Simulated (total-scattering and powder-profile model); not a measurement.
# LiMg: the same powder, randomly packed and textured

LiMg (space group P6̄m2, No. 187), with a = 3.136 Å and c = 15.198 Å (computed by DFT). The lines were simulated for Cu Kα₁ radiation, once for crystallites that point in all directions alike and once for a sample with a preferred orientation. Lines that stand closer than their width are drawn as one, and each pattern is scaled to its own strongest.

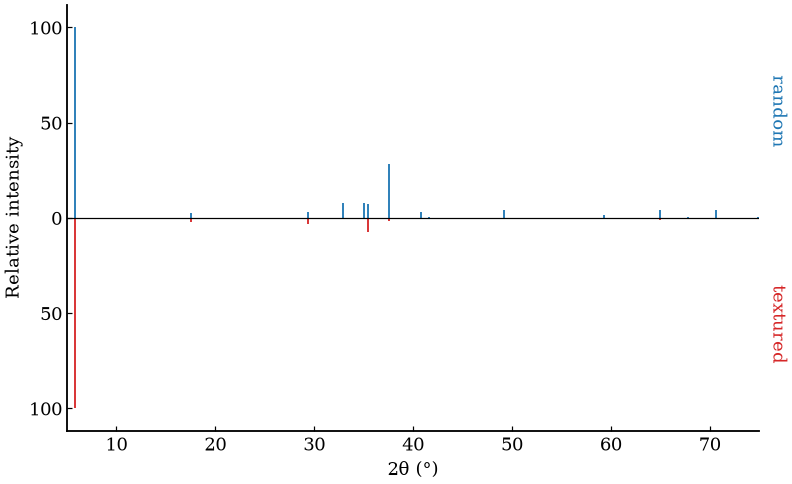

(103) at 37.5° changes most, from 28 % to 2 % of the strongest peak. The texture follows the March–Dollase function with parameter 0.5, under 1: crystallites lie mostly with (001) planes parallel to the sample's surface, as plates do, and reflections of planes near to them gain. Positions don't change, so such a pattern still fits the lattice but not the intensities that the structure alone would give. The run says nothing on whether this crystal structure is the stable one.
